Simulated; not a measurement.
**Sr3Fe2O5: the g tensor from first principles**

Aim: the g tensor that the resonance of Sr3Fe2O5 should show and the anisotropy of its spins, with the hyperfine coupling at the magnetic ion.

Calculated with an electronic-structure code; DFT, PBE+U, plane-wave PAW, PAW set soft_2, collinear spin, scalar-relativistic.

In doubt: on Fe and Co compounds r2SCAN can change the orbital order between nearby geometries, unless the shell is half filled (in some of the runs), which bears on forces and vibrations.

### Step 1. The starting structure

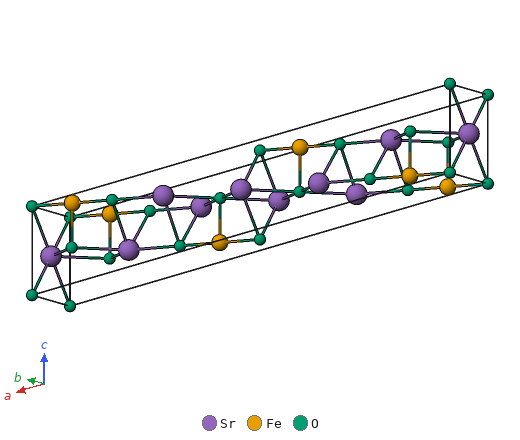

The starting structure, seen from a free direction (strontium purple, iron orange, oxygen teal). This picture shows the conventional cell, with its axes. Some periodic images of atoms are drawn too.

The structure is a relaxed one from the Materials Project, so its cell can be off by a few per cent.

The 2 Fe moments of the cell that is run start parallel. In a paramagnet exchange averages the ions' tensors into one line, which the cell's tensor stands for; it tells nothing where the spins pair up instead.

### Step 2. The main run

One collinear run gives the spin density, also at the nuclei; a second pass then couples the two spin channels by spin-orbit coupling for several directions of the moment, which gives orbital moments and direction energies. U = 4 eV on Fe is meant to offset the tendency of semilocal functionals to spread the spin.

Input file input.yaml:

```yaml
crystal:
  lattice:
    - [10.4906422937, -1.7745778466, 0.0]
    - [10.4906422937, 1.7745778466, 0.0]
    - [-0.733453672, 0.0, 3.8545911238]
  atoms:
    - { symbol: Sr, position: [0.5, 0.5, 0.5] }
    - { symbol: Sr, position: [0.686132395, 0.686132395, 0.68623125] }
    - { symbol: Sr, position: [0.313867605, 0.313867605, 0.31376875] }
    - { symbol: Fe, position: [0.903857995, 0.903857995, 0.90317911], spin: 4.0 }
    - { symbol: Fe, position: [0.096142005, 0.096142005, 0.09682089], spin: 4.0 }
    - { symbol: O, position: [0.0, 0.0, 0.0] }
    - { symbol: O, position: [0.905066635, 0.905066635, 0.40460813] }
    - { symbol: O, position: [0.094933365, 0.094933365, 0.59539187] }
    - { symbol: O, position: [0.808553145, 0.808553145, 0.80847325] }
    - { symbol: O, position: [0.191446855, 0.191446855, 0.19152675] }
magnetization:
  spin_polarized: true
kpoints:
  mp_grid: { grid: [5, 5, 5] }
scf:
  lower_state_search: "off"
  occupations: { method: fermi_dirac, width: 0.01 }
hamiltonian:
  xc: pbe
  hubbard: [{ species: Fe, l: d, u_eff: 4 }]
output:
  efg:
    contact_densities: true
    quadrupole_moments_barn: { Sr: 0.305, O: -0.02558 }
  forces: true
  eigenstates:
    nscf_kmesh: { grid: [5, 5, 5] }
    top_band: c71
    magnetocrystalline_anisotropy:
      directions:
# [... lines on directions and stored grids left out ...]
```

The run is started by

```bash
$ dft run input.yaml --threads 2 --pin off --max-ram 5120MiB --backend cpu --events-out ev --progress --plain --runs-dir out
```

Numbers of over 12 decimals in the logs are rounded to 6 here.

Log:

```text
basis.fft_grid_basis auto: the FFT boxes are laid along the combinations [[1, -1, 0], [0, 1, 0], [0, 0, 1]] of the cell's own vectors, 3.549, 10.640 and 3.924 Å long. The dense box has 24×72×27 points. Along the cell's own vectors, as sized, it would have 72×72×27, 3.00 times as many. Of the 4 symmetry operations that the crystal satisfies within crystal.symmetry.tolerance (time reversal apart; of a slab, those that  [...]
[...]
Sr: output.efg is read without spin–orbit coupling, which moves field gradients at and beside such atoms by some per cent and up to a factor of two; PAW files take it under magnetization.noncollinear and magnetization.spin_orbit
Engine: dft, x86_64-unknown-linux-gnu
Pseudopotentials: kind: paw
Pseudopotential: Sr, paw, valence charge 10, recommended cutoff 420 eV (normal), Sr.paw
Pseudopotential: Fe, paw, valence charge 16, recommended cutoff 420 eV (normal), Fe.paw
Pseudopotential: O, paw, valence charge 6, recommended cutoff 420 eV (normal), O.paw
Functional definition: PBE
  parameter kappa = 0.804
  parameter beta = 0.066725
  exchange = pbe_x(kappa = kappa, mu = beta*pi^2/3)
  correlation = pbe_c(beta = beta)
Crystal: 10 atoms, lattice volume = 143.518 Å³
Basis set: ecut = 420 eV, 2789 PW (Γ), FFT grids on a1−a2, a2, a3, exchange–correlation on 48×144×54 points (8 copies of the dense FFT grid, shifted against one another)
Bands: 60, of which v1, the nominal top of the filled ones, is band 46 counted from 1 (45 counted from 0)
Symmetry: 4 space group operations
Space group: C2/m (ITA 12), of the structure as read, at distance tolerance 5.2e-5 Å
Magnetic group: BNS 12.58 (UNI 65), of the structure as read, at distance tolerance 5.2e-5 Å
k-points: 39 of 125
Non-local potential: Sr, projectors of the file, l = 0: 3, l = 1: 2, l = 2: 2
Non-local potential: Fe, projectors of the file, l = 0: 3, l = 1: 2, l = 2: 3, l = 3: 1
Non-local potential: O, projectors of the file, l = 0: 2, l = 1: 2, l = 2: 1
PAW form: soft (Blöchl's): semilocal exchange-correlation on the pseudo side does not see the compensation charge
PAW one-centre angular grid: Sr, 110 points (default); XC on 64 Gauss nodes
PAW one-centre angular grid: Fe, 590 points (default); XC on 64 Gauss nodes
PAW one-centre angular grid: O, 110 points (default); XC on 64 Gauss nodes
Initial density: superposition of atomic densities (chi_scale 0.1, normalization cell, long waves kept (reshape's long-wave potential 0.43 eV rms))
Starting moments: Σ|m| = 8 μB on 2 of 10 sites
Initial wavefunctions: pseudopotential atomic-orbital guess
Functional: x = pbe(κ = 0.804, μ = 0.219515), c = pbe(β = 0.066725)
SCF iter   1: F=—  HF=-22436.316525 eV  |F-HF|=—  |Δ(HF+E_count)|=         —  Δρ=4.70e-2 (↑3.95e-2 ↓4.70e-2)  dr2=1.06e1  dr2_m=2.65e-1  M=7.216 μB ∫|m|=7.879 μB  β_m=0.30  ethr=3.10e-3  ⟨swp⟩=9.8  Hψ=23008  notcnv=0  defer=6
preconditioner: auto → Kerker (q_TF=auto, 2.533 Å⁻¹)  [metal: Δε(μ)=0.019 eV  Ē_g=12.929 eV  σ=0.010 eV  W_gap=0.38  n_scr=44 (ndim 8)  ℏωp=25.9 eV  f_vac=0.000  D(μ)=1.75/eV (n_scr^D=4)]
spin=Collinear: Kerker preconditioning applied to the charge; magnetization (m = ρ↑ − ρ↓) channel mixes plain (no charge-response kernel on spin).
SCF iter   2: F=—  HF=-22435.360118 eV  |F-HF|=—  |Δ(HF+E_count)|=   9.56e-1  Δρ=3.18e-2 (↑2.00e-2 ↓3.18e-2)  dr2=4.32e0  dr2_m=4.40e-1  M=8.000 μB ∫|m|=8.640 μB  β_m=0.30  ethr=3.10e-3  ⟨swp⟩=2.8  Hψ=7783  notcnv=0  defer=489
preconditioner: auto → Resta (q_TF=auto, 2.533 Å⁻¹)  ε∞=4.9  [insulator: Δε(μ)=0.073 eV  Ē_g=13.161 eV  σ=0.010 eV  W_gap=0.91  n_scr=44 (ndim 8)  ℏωp=25.9 eV  f_vac=0.000  D(μ)=0.80/eV (n_scr^D=2)  ε∞_Penn≈4.9]
spin=Collinear: Resta preconditioning applied to the charge; magnetization (m = ρ↑ − ρ↓) channel mixes plain (no charge-response kernel on spin).
SCF iter   3: F=—  HF=-22435.110505 eV  |F-HF|=—  |Δ(HF+E_count)|=   2.50e-1  Δρ=2.13e-2 (↑1.59e-2 ↓2.13e-2)  dr2=1.62e0  dr2_m=1.96e-1  M=7.817 μB ∫|m|=8.407 μB  β_m=0.30  ethr=3.10e-3  ⟨swp⟩=2.8  Hψ=5904  notcnv=0  defer=451
Mixer restart at iter 3: flushing history
spin-set hold released at iteration 3 (the charge has settled, or the pull on large starting moments outlasts its swing): the magnetisation degrees of freedom join the quasi-Newton model from the next iteration; the mixer history was flushed
SCF iter   4: F=—  HF=-22435.271498 eV  |F-HF|=—  |Δ(HF+E_count)|=   1.61e-1  Δρ=1.97e-2 (↑1.12e-2 ↓1.97e-2)  dr2=8.97e-1  dr2_m=1.48e-1  M=7.844 μB ∫|m|=8.369 μB  β_m=0.52  ethr=1.76e-3  ⟨swp⟩=2.3  Hψ=5313  notcnv=0  defer=437
SCF iter   5: F=—  HF=-22436.045633 eV  |F-HF|=—  |Δ(HF+E_count)|=   7.74e-1  Δρ=1.09e-2 (↑4.39e-3 ↓1.09e-2)  dr2=2.34e-1  dr2_m=2.77e-2  M=8.000 μB ∫|m|=8.243 μB  β_m=0.63  ethr=9.75e-4  ⟨swp⟩=3.5  Hψ=9462  notcnv=0  defer=447
SCF iter   6: F=—  HF=-22436.073865 eV  |F-HF|=—  |Δ(HF+E_count)|=   2.82e-2  Δρ=6.58e-3 (↑6.58e-3 ↓4.18e-3)  dr2=8.85e-2  dr2_m=8.57e-3  M=8.000 μB ∫|m|=8.183 μB  β_m=0.56  ethr=2.54e-4  ⟨swp⟩=3.3  Hψ=9787  notcnv=0  defer=463
SCF iter   7: F=—  HF=-22436.069599 eV  |F-HF|=—  |Δ(HF+E_count)|=   4.27e-3  Δρ=2.21e-3 (↑1.52e-3 ↓2.21e-3)  dr2=1.12e-2  dr2_m=2.78e-3  M=8.000 μB ∫|m|=8.178 μB  β_m=0.78  ethr=9.62e-5  ⟨swp⟩=3.1  Hψ=9291  notcnv=0  defer=440
SCF iter   8: F=—  HF=-22436.075468 eV  |F-HF|=—  |Δ(HF+E_count)|=   5.87e-3  Δρ=1.11e-3 (↑1.11e-3 ↓8.77e-4)  dr2=3.65e-3  dr2_m=1.97e-4  M=8.000 μB ∫|m|=8.164 μB  β_m=0.66  ethr=1.22e-5  ⟨swp⟩=3.2  Hψ=7245  notcnv=0  defer=440
SCF iter   9: F=—  HF=-22436.075167 eV  |F-HF|=—  |Δ(HF+E_count)|=   3.02e-4  Δρ=2.05e-4 (↑1.63e-4 ↓2.05e-4)  dr2=2.19e-4  dr2_m=7.02e-6  M=8.000 μB ∫|m|=8.158 μB  β_m=0.77  ethr=3.96e-6  ⟨swp⟩=2.9  Hψ=8013  notcnv=0  defer=440
SCF iter  10: F=—  HF=-22436.075293 eV  |F-HF|=—  |Δ(HF+E_count)|=   1.27e-4  Δρ=1.19e-4 (↑1.14e-4 ↓1.19e-4)  dr2=6.36e-5  dr2_m=1.14e-6  M=8.000 μB ∫|m|=8.156 μB  β_m=0.73  ethr=2.38e-7  ⟨swp⟩=2.1  Hψ=7282  notcnv=0  defer=440
SCF iter  11: F=—  HF=-22436.075295 eV  |F-HF|=—  |Δ(HF+E_count)|=   1.27e-6  Δρ=4.17e-5 (↑4.17e-5 ↓4.01e-5)  dr2=5.74e-6  dr2_m=5.37e-7  M=8.000 μB ∫|m|=8.155 μB  β_m=0.76  ethr=6.91e-8  ⟨swp⟩=2.0  Hψ=7094  notcnv=0  defer=440
SCF iter  12: F=—  HF=-22436.075298 eV  |F-HF|=—  |Δ(HF+E_count)|=   3.05e-6  Δρ=1.31e-5 (↑1.06e-5 ↓1.31e-5)  dr2=2.75e-7  dr2_m=8.81e-8  M=8.000 μB ∫|m|=8.156 μB  β_m=0.88  ethr=6.24e-9  ⟨swp⟩=2.1  Hψ=6420  notcnv=0  defer=440
iter 13 met the thresholds in force, and the SCF goes on: an eigenvalue changes by 0.90 meV, over its tolerance of 0.50 meV (output.eigenvalues, Limitations)
SCF iter  13: F=-22436.075298 eV  HF=-22436.075298 eV  |F-HF|=3.14e-8  |Δ(HF+E_count)|=   4.36e-7  Δρ=5.14e-6 (↑2.57e-6 ↓5.14e-6)  dr2=6.00e-8  dr2_m=4.97e-9  M=8.000 μB ∫|m|=8.156 μB  β_m=0.94  ethr=1.09e-10  ⟨swp⟩=19.3  Hψ=38777  notcnv=0
SCF iter  14: F=-22436.075298 eV  HF=-22436.075298 eV  |F-HF|=4.69e-8  |Δ(HF+E_count)|=   2.41e-8  Δρ=3.64e-6 (↑3.39e-6 ↓3.64e-6)  dr2=5.42e-8  dr2_m=9.52e-10  M=8.000 μB ∫|m|=8.156 μB  ethr=6.52e-11  ⟨swp⟩=7.0  Hψ=29037  notcnv=0
SCF 1 converged in 14 iterations: F = -22436.075298 eV  dr2 = 5.42e-8
  greatest PAW one-centre occupation: 1.004 electrons in one spin orbital (limit 2), on the Fe atom at site 4 (counted from 0), in its partial waves of l = 1
NSCF: frozen V_eff on 39 k-points
Magnetocrystalline anisotropy: 0 of 39 k-points coupled
Magnetocrystalline anisotropy: 39 of 39 k-points coupled
SCF converged after 14 iterations
an eigenvalue changed by more than its tolerance at an iteration that met the thresholds in force, so the SCF went on 1 time: the last check found none over its tolerance
Magnetization: 8.0000 μB (50.0000 up, 42.0000 down)
Absolute magnetization: 8.1557 μB (∫|ρ↑−ρ↓|, with the PAW one-centre terms)
Spin contamination: 0.0478 ħ² per cell (⟨S²⟩ above its minimum at these occupations)
Per-site moments (μB) at R_I (Å): [(-0.00131286, 1.089646), (0.0031019, 1.040849), (0.0031019, 1.040849), (3.297042, 0.808981), (3.297042, 0.808981), (0.133279, 0.817422), (0.134979, 0.808981), (0.134979, 0.808981), (0.081519, 0.810304), (0.081519, 0.810304)]
Free energy (F): -22436.075298 eV
Harris-Foulkes:  -22436.075298 eV  (|F-HF|=4.69e-8)
Internal energy: -22436.075298 eV  (E = F + TS)
E sigma→0 (E₀):  -22436.075298 eV
Entropy (-TS):   -0.000000 eV (-0.000 meV/atom)
Fermi energy:    11.636142 eV
[...]
--- Forces (eV/Å), atoms counted from 1 ---
  atom   1  Sr     0.00000000     0.00000000     0.00000000
  atom   2  Sr     0.27532313     0.00000000     0.05586998
  atom   3  Sr    -0.27532313     0.00000000    -0.05586998
  atom   4  Fe     0.02257083     0.00000000     0.02119673
  atom   5  Fe    -0.02257083     0.00000000    -0.02119673
  atom   6  O      0.00000000     0.00000000     0.00000000
  atom   7  O     -0.03196049     0.00000000    -0.00563916
  atom   8  O      0.03196049     0.00000000     0.00563916
  atom   9  O     -0.78283221     0.00000000    -0.15165336
  atom  10  O      0.78283221     0.00000000     0.15165336
  max |Σ_I F_I| component: 0.00e0 eV/Å
--- PAW observables at the nuclei: V_zz in 10²¹ V/m², potentials from the cell's mean, atoms counted from 1 ---
[...]
atom   4  Fe V_zz =    +3.746324   η = 0.2863   by run symmetry: allowed
            electrostatic potential = -3205.437431 V   contact ρ = 100569.815941 e/Å³   contact ρ_s (e/Å³): all electrons -3.087601, valence +5.531274
  atom   5  Fe V_zz =    +3.746324   η = 0.2863   by run symmetry: allowed
            electrostatic potential = -3205.437431 V   contact ρ = 100569.815941 e/Å³   contact ρ_s (e/Å³): all electrons -3.087601, valence +5.531274
  atom   6  O  V_zz =    -5.301396   η = 0.4509   by run symmetry: allowed   C_q = +3.2790 MHz
            electrostatic potential = -626.294214 V   contact ρ = 2156.885993 e/Å³   contact ρ_s (e/Å³): all electrons +1.149279, valence +1.334261
  atom   7  O  V_zz =    -5.102700   η = 0.5347   by run symmetry: allowed   C_q = +3.1561 MHz
            electrostatic potential = -626.139920 V   contact ρ = 2156.787187 e/Å³   contact ρ_s (e/Å³): all electrons +1.223883, valence +1.410180
  atom   8  O  V_zz =    -5.102700   η = 0.5347   by run symmetry: allowed   C_q = +3.1561 MHz
            electrostatic potential = -626.139920 V   contact ρ = 2156.787187 e/Å³   contact ρ_s (e/Å³): all electrons +1.223883, valence +1.410180
[...]
atom  10  O  V_zz =    -2.256764   η = 0.5686   by run symmetry: allowed   C_q = +1.3959 MHz
            electrostatic potential = -626.405461 V   contact ρ = 2157.223540 e/Å³   contact ρ_s (e/Å³): all electrons +0.514302, valence +0.634708
--- Band table (eV; the first three rows and the last of 78) ---
[...]
Occupation matrices written to <dir>
```

It took 2.1 min on 2 threads of Intel Xeon Platinum 8375C at 2.90GHz (Ice Lake), shared host; peak memory 1.3 GiB; 4.1 min of CPU time.

The cell carries 8.00 μB, S = 2 on each ion. Fe (atom 5) has 4 O at 1.96 to 1.98 Å round it and 3.30 μB in its sphere.

Energies and orbital moments by direction:

```
direction  energy (meV)  orbital moment (μB)  on atom 5 (μB)
  [1 0 0]        0.0000               0.2007          0.0983
  [0 1 0]        6.9365               0.0167          0.0064
  [0 0 1]        0.0216               0.1921          0.0938
  [1 1 0]        3.4359               0.1086          0.0523
  [1 0 1]        0.0134               0.1978          0.0968
  [0 1 1]        3.4444               0.1043          0.0501
  [1 1 1]        2.2902               0.1374          0.0667
```

With g(n) = 2.0023 + L(n)/S, L and S summed over the cell's ions (S = 4), fitted to a symmetric tensor and averaged over the point group, the principal values are:

```
     g  axis x  axis y  axis z
2.0065    0.00    1.00    0.00
2.0503   -0.16    0.00    0.99
2.0525    0.99    0.00    0.16
```

The direction energies per ion, fitted to a tensor and divided by S(S − 1/2), give D = +9.31 cm⁻¹ (+279 GHz), E = +535 MHz.

Isotropic hyperfine couplings from the spin density at the nuclei:

```
atom  nucleus  atoms with this value  A_iso (MHz)
   7      ¹⁷O                      2        -27.5
   6      ¹⁷O                      1        -25.8
   4     ⁵⁷Fe                      2        -16.5
   9      ¹⁷O                      2        -11.5
   1     ⁸⁷Sr                      1          1.6
   2     ⁸⁷Sr                      2         -0.4
```

The ion's own value rests on core polarisation and comes out too small in this program at this level.

### Step 3. Levels and settings side by side

No level is known beforehand to be right for these quantities, so U and numerical settings are varied. Left out: PBE and r2SCAN, where the moment isn't a whole number.

Times are on 2 threads of Intel Xeon Platinum 8375C at 2.90GHz (Ice Lake), shared host.

```
                         run   mesh     time  moment (μB)      g₁      g₂      g₃  D (MHz)  A_iso ⁵⁷Fe (MHz)  A_iso ¹⁷O (MHz)
               PBE+U Fe 4 eV  5×5×5  2.1 min         4.00  2.0065  2.0503  2.0525    2.8e5             -16.5            -27.5
             PBE+U Fe 5.5 eV  5×5×5  2.1 min         4.00  2.0060  2.0514  2.0531    2.5e5             -16.3            -26.1
PBE+U Fe 4 eV, cutoff 750 eV  5×5×5  3.2 min         4.00  2.0064  2.0501  2.0523    2.8e5             -16.6            -27.5
```

### Step 4. Outcome

```
spin                : S = 2 on Fe, 4 O at 1.96 to 1.98 Å
g                   : 2.0065, 2.0503, 2.0525
D                   : +9.31 cm⁻¹ (+279 GHz)
E                   : +535 MHz
A_iso on O, atom 7  : -27.5 MHz (¹⁷O)
A_iso on O, atom 6  : -25.8 MHz (¹⁷O)
A_iso on Fe, atom 4 : -16.5 MHz (⁵⁷Fe)
A_iso on O, atom 9  : -11.5 MHz (¹⁷O)
```

In words: As a paramagnet of local spins, Sr3Fe2O5 has S = 2 on each ion and g = 2.0065, 2.0503, 2.0525, with D = +9.31 cm⁻¹ (+279 GHz) (PBE+U Fe 4 eV); the run puts the contact coupling on Fe at -17 MHz. The shift is positive: in a shell more than half full the orbital moment adds to the spin. D > 0: the spin prefers the plane across the main axis. The mean g shift is +0.034 at U = 4 eV and +0.035 at U = 5.5 eV. The run with cutoff 750 eV moves g by 0.0002. Over the levels the principal g values move by up to 0.0011. Over the levels whose D holds up it spans +8.33 cm⁻¹ (+250 GHz) to +9.31 cm⁻¹ (+279 GHz). Forces of up to 0.8 eV/Å remain on the given positions, so the site's shape, and with it g and the couplings, may be off. Orbital moments are counted in the atomic spheres alone. The contact coupling of a d ion comes from core polarisation, which the runs underestimate, at times by more than half, by the functional and perhaps by the program's treatment of the core; the orbital part of the hyperfine coupling isn't included. The parallel pattern is a device, not a claim about the crystal's order. In it the couplings also hold the fields sent by neighbouring ions, which cancel in part in other patterns, so they aren't those of a dilute ion. In a concentrated magnet the direction energies also hold anisotropic exchange.

[Logs are printed without paths, hosts, clocks, repeated set-up lines and the standing remarks that a program may print on its own settings, such as how far it seeks lower states.]

[Hosts, paths, dates, database ids (printed as entryN), source tags and the programs' standing remarks are cut or masked in the printed files.]

[A later check with an all-electron program, on Mn²⁺ in one crystal, gave about the same coupling, so for Mn the shortfall against experiment is probably not the program's treatment of the core; other ions were not checked so.]
